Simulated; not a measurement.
**Single-point calculation, with input and output: AlBH3O**

- system: AlBH3O, multiplicity 2, SMILES B[O][AlH]
- method: UKS PBE-D4/def2-TZVPP

The geometry is a minimum found at another level. The geometry comes from this level: PBE0-D4/def2-TZVP.

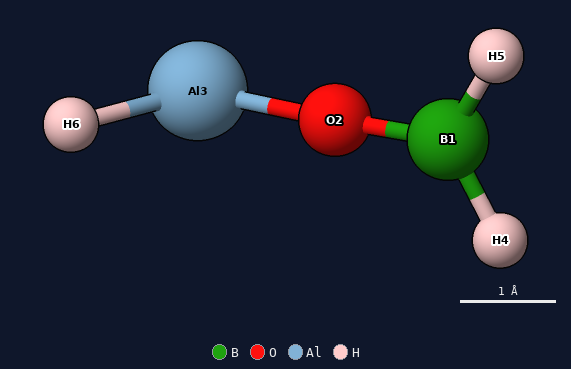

*The input geometry (ball-and-stick view, seen at a tilt; atoms are numbered from 1 in the order of the input). Sticks mark near contacts.*

### The input
```yaml
crystal:
  periodic: [false, false, false]
  atoms:
    - {symbol: B, position_ang: [-0.802530, 0.260615, -0.822051]}
    - {symbol: O, position_ang: [-0.057627, -0.136840, 0.211557]}
    - {symbol: Al, position_ang: [0.784070, -0.688654, 1.570714]}
    - {symbol: H, position_ang: [-0.908659, -0.452442, -1.786638]}
    - {symbol: H, position_ang: [-1.357684, 1.328348, -0.778037]}
    - {symbol: H, position_ang: [2.342421, -0.311028, 1.604455]}
basis:
  gaussian: {orbitals: def2-TZVPP}
magnetization: {spin_polarized: true, initial_magnetization: 1}
hamiltonian: {xc: pbe, dispersion: d4}
```

Run on 2 threads of Arm Neoverse V1, 23 GiB of memory available, shared host.

Run as:
```bash
dft run in.yaml --threads 2 --pin off --events-out ev --progress --plain --max-ram 4352MiB
```

### What the program printed
```
Functional definition: PBE
  name "PBE"
  cite "Perdew, Burke & Ernzerhof, Phys. Rev. Lett. 77, 3865 (1996) doi:10.1103/PhysRevLett.77.3865"
  parent pbe
  parameter kappa = 0.804
  parameter beta = 0.06672455060314922
  exchange = pbe_x(kappa = kappa, mu = beta*pi^2/3)
  correlation = pbe_c(beta = beta)
766 factors; their error is unknown
mean field evaluation 1: about -9346.3043 eV, gradient 5.4e1 eV
mean field evaluation 2: about -9106.5293 eV, gradient 1.8e2 eV
mean field evaluation 4: about -9363.2279 eV, gradient 1.2e1 eV
mean field evaluation 8: about -9363.9045 eV, gradient 1.0e-1 eV
mean field evaluation 16: about -9363.8959 eV, gradient 1.9e-4 eV
mean field -9363.89590636 eV, -344.1168274821 hartree, gradient 2.0e-5 eV, S^2 0.752722; 0 other end points of the search recorded, 0 dependent functions left out
reference -9363.89594887 eV, -344.1168290442 hartree; 15, 14 occupied and 131, 132 virtual orbitals, 766 factors
Total energy: -9363.98296332 eV, -344.1200267665 hartree
```

### Summary

- outcome: converged
- total energy: −9363.9830 eV
- mean-field energy: −9363.8959 eV
- dispersion energy: −0.0870 eV
- ⟨S²⟩: 0.753
- SCF solution under orbital rotations: stable
- wall time: 2.4 s (CPU time 4.5 s)
- peak memory: 0.16 GiB
